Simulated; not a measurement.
# Structure of SrCu₂O₃

SrCu₂O₃ (space group Cmmm, No. 65); a = 3.867 Å, b = 11.285 Å and c = 3.435 Å. The picture shows the structure after relaxing cell and atoms with LDA.

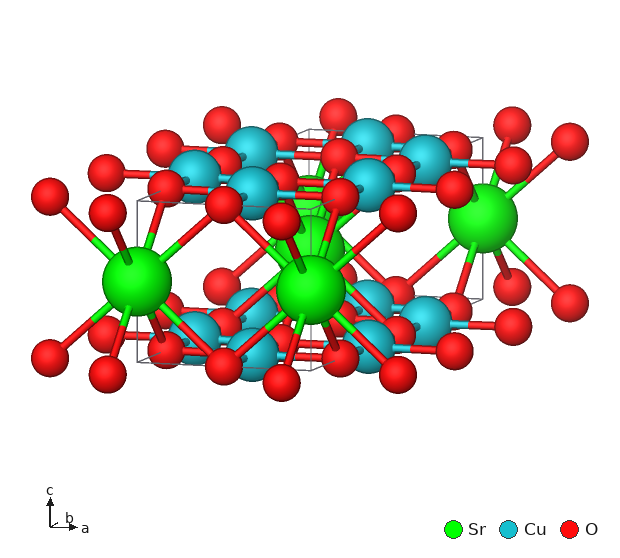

Atoms beyond the cell are drawn where they complete the neighbours of those inside.

Around each Sr lie eight O, 2.58–2.59 Å away. Around each Cu lie four O, in a flat square, 1.86–1.93 Å away. Taken together, the bonds run through the whole crystal in three dimensions.

The conventional cell holds 2 formula units in 149.9 Å³, which makes a density of 5.82 g/cm³.

Cost of the run (cell relaxation, LDA, SrCu2O3, 12 atoms, k-mesh 8×4×8, cutoff 420 eV): 5.9 min of wall time on 4 threads of Arm Neoverse N1, shared host.
